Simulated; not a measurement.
# Which line is the isotropic one? ⁷Li in LiTiCrO₄

LiTiCrO₄, orthorhombic, space group Pmc2₁ (No. 26). Each Cr ion has spin 3/2; the little of its spin density that sits at the other nuclei shifts their NMR lines. That density was computed with PBEsol (U = 3.7 eV on Cr), relaxed atoms and all moments parallel, and scaled down to the polarisation that a field gives above the ordering temperature, as S(S + 1)/(T − θ), with θ set to zero, which leaves the size of the shifts rough. The spread of the sidebands comes from the dipole fields of the ions. The spectra are drawn for 4.7 T (77.8 MHz) and 320 K, with lines of a set width; real ones are often much broader and then run together.

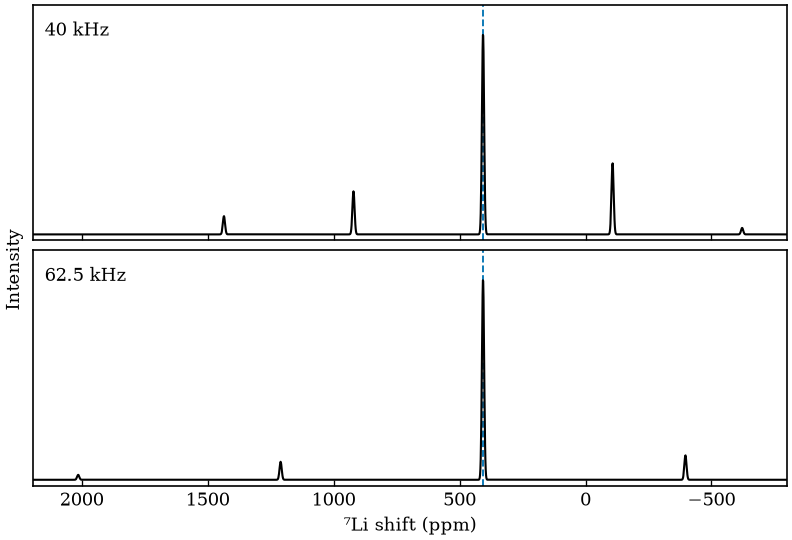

The isotropic line stands at 407 ppm (dashed) in both spectra. All others are sidebands, 514 ppm apart at 40 kHz and 804 ppm at 62.5 kHz, so they move when the rate changes and give themselves away. Faster spinning also leaves fewer of them. Orbital shifts and those from an anisotropic g aren't included. Quadrupolar couplings are left out too. The structure is taken as given: this run doesn't tell whether it is the form that the compound takes at room conditions.

The run (SCF and fields at the nuclei, PBEsol+U, spin-polarised, LiTiCrO4, 14 atoms, k-mesh 8×5×3, cutoff 420 eV) took 31 s on 4 threads of Arm Neoverse V1, shared host.
